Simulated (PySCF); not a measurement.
# CSe (SMILES [C][Se]) at PBE0/STO-6G

What is the vertical singlet–triplet gap of CSe at PBE0/STO-6G? The job is set up through a Python script.

The results are computed with PySCF 2.14.0.

**1. Starting point**

The species is CSe (2 atoms), typed as a singlet with charge 0. As SMILES, `[C][Se]`. The shape is that of a PBE0-D4/def2-TZVP optimisation.

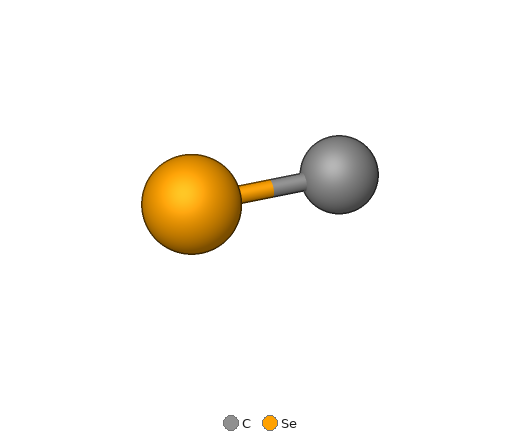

Viewed from a chosen angle; carbon grey, selenium orange.

**2. A single-point energy at PBE0/STO-6G**

Input file job.py:

```python
from pyscf import gto, dft

mol = gto.M(
    atom=[
    ('C', (0.000000, 0.000000, -0.008520)),
    ('Se', (-0.000000, -0.000000, 1.662780)),
],
    basis='sto-6g',
    charge=0,
    max_memory=1860,
    verbose=3,
)

mf = dft.RKS(mol)
mf.xc = 'pbe0'
mf.grids.level = 5
mf.conv_tol = 1e-10
mf.kernel()
if not mf.converged:
    mf = mf.newton().run(mf.mo_coeff, mf.mo_occ)

energy = mf.e_tot
print('E = %.10f Eh' % energy)
```

The run is started by

```
$ OMP_NUM_THREADS=1 python job.py
```

Standard output:

```text
converged SCF energy = -2426.69543009991
E = -2426.6954300999 Eh
```

Wall time 2.5 s (1 thread of Arm Neoverse V1, shared host); peak memory 0.19 GiB.

**3. The triplet at the same level**

Input file geometry.xyz:

```xyz
2

C      0.000000     0.000000    -0.008520
Se     0.000000     0.000000     1.662780
```

Input file calc.py:

```python
from pyscf import gto, dft

molecule = gto.M(
    atom='geometry.xyz',
    spin=2,
    verbose=4,
    basis='sto-6g',
    max_memory=1860,
    charge=0,
)

calc0 = dft.UKS(molecule)
calc0.xc = 'pbe0'
calc0.grids.level = 5
calc0.conv_tol = 1e-10
calc0.kernel()
if not calc0.converged:
    calc0 = calc0.newton().run(calc0.mo_coeff, calc0.mo_occ)

e_final = calc0.e_tot
print('Final energy', e_final)
```

The run is started by

```
$ OMP_NUM_THREADS=1 python calc.py
```

Standard output:

```text
PySCF version 2.14.0

[INPUT] num. atoms = 2
[INPUT] num. electrons = 40
[INPUT] charge = 0
[INPUT] spin (= nelec alpha-beta = 2S) = 2
[INPUT] symmetry False subgroup None
[INPUT] Mole.unit = angstrom
[INPUT] Symbol           X                Y                Z      unit          X                Y                Z       unit  Magmom
[INPUT]  1 C      0.000000000000   0.000000000000  -0.008520000000 AA    0.000000000000   0.000000000000  -0.016100466581 Bohr   0.0
[INPUT]  2 Se     0.000000000000   0.000000000000   1.662780000000 AA    0.000000000000   0.000000000000   3.142198805404 Bohr   0.0

nuclear repulsion = 64.5917256193861
number of shells = 11
number of NR pGTOs = 138
number of NR cGTOs = 23
basis = sto-6g
ecp = {}

******** <class 'pyscf.dft.uks.UKS'> ********
method = UKS
initial guess = minao
damping factor = 0
level_shift factor = 0
DIIS = <class 'pyscf.scf.diis.CDIIS'>
diis_start_cycle = 1
diis_space = 8
diis_damp = 0
SCF conv_tol = 1e-10
SCF conv_tol_grad = None
SCF max_cycles = 50
direct_scf = True
direct_scf_tol = 1e-13
number electrons alpha = 21  beta = 19
XC library pyscf.dft.libxc version 7.0.0
    S. Lehtola, C. Steigemann, M. J.T. Oliveira, and M. A.L. Marques.,  SoftwareX 7, 1–5 (2018)
XC functionals = pbe0
radial grids:
    Treutler-Ahlrichs [JCP 102, 346 (1995); DOI:10.1063/1.469408] (M4) radial grids

becke partition: Becke, JCP 88, 2547 (1988); DOI:10.1063/1.454033
pruning grids: <function nwchem_prune>
grids dens level: 5
symmetrized grids: False
atomic radii adjust function: <function treutler_atomic_radii_adjust>
small_rho_cutoff = 0
Set gradient conv threshold to 1e-05
tot grids = 87720
init E= -2424.24967547582

[... the frontier-level lines of each cycle are left out ...]



cycle= 1 E= -2426.44661879008  delta_E= -2.2  |g|= 0.384  |ddm|=  1.8


cycle= 2 E= -2425.45976493107  delta_E= 0.987  |g|= 1.14  |ddm|= 2.12
cycle= 3 E= -2426.59113368824  delta_E= -1.13  |g|= 0.0212  |ddm|= 1.59
cycle= 4 E= -2426.59272184305  delta_E= -0.00159  |g|= 0.0106  |ddm|= 0.105
cycle= 5 E= -2426.59334735811  delta_E= -0.000626  |g|= 0.00608  |ddm|= 0.0657
cycle= 6 E= -2426.59371054026  delta_E= -0.000363  |g|= 0.00253  |ddm|= 0.0789
cycle= 7 E= -2426.59374481979  delta_E= -3.43e-05  |g|= 0.000683  |ddm|= 0.0275
cycle= 8 E= -2426.59374546615  delta_E= -6.46e-07  |g|= 2.93e-05  |ddm|= 0.00264
cycle= 9 E= -2426.59374546819  delta_E= -2.04e-09  |g|= 1.1e-05  |ddm|= 0.000197
cycle= 10 E= -2426.59374546835  delta_E= -1.63e-10  |g|= 8.56e-07  |ddm|= 3.99e-05
cycle= 11 E= -2426.59374546836  delta_E= -5e-12  |g|= 3.37e-07  |ddm|= 8.64e-06
Extra cycle  E= -2426.59374546836  delta_E= 9.09e-13  |g|= 7.26e-07  |ddm|= 1.69e-06
converged SCF energy = -2426.59374546836  <S^2> = 2.0756176  2S+1 = 3.0499952
Final energy -2426.593745468357
```

Run time: 3.9 s. Hardware: 1 thread of Arm Neoverse V1, shared host; peak memory 0.2 GiB.

**4. Summary of results**

Level: PBE0/STO-6G.

```
                                        quantity           value
                           singlet: total energy  -2426.69543 Eh
                          singlet: dipole moment          0.84 D
                            singlet: HOMO energy        -5.70 eV
                            singlet: LUMO energy         0.81 eV
                          singlet: HOMO–LUMO gap         6.51 eV
                           triplet: total energy  -2426.59375 Eh
                          triplet: dipole moment          0.67 D
     triplet: HOMO energy (highest over α and β)        -2.43 eV
      triplet: LUMO energy (lowest over α and β)        -1.49 eV
                                   triplet: ⟨S²⟩           2.076
vertical energy of the triplet above the singlet        2.767 eV
```

**Reading.** At this shape the triplet lies 2.77 eV (267 kJ/mol) above the singlet.
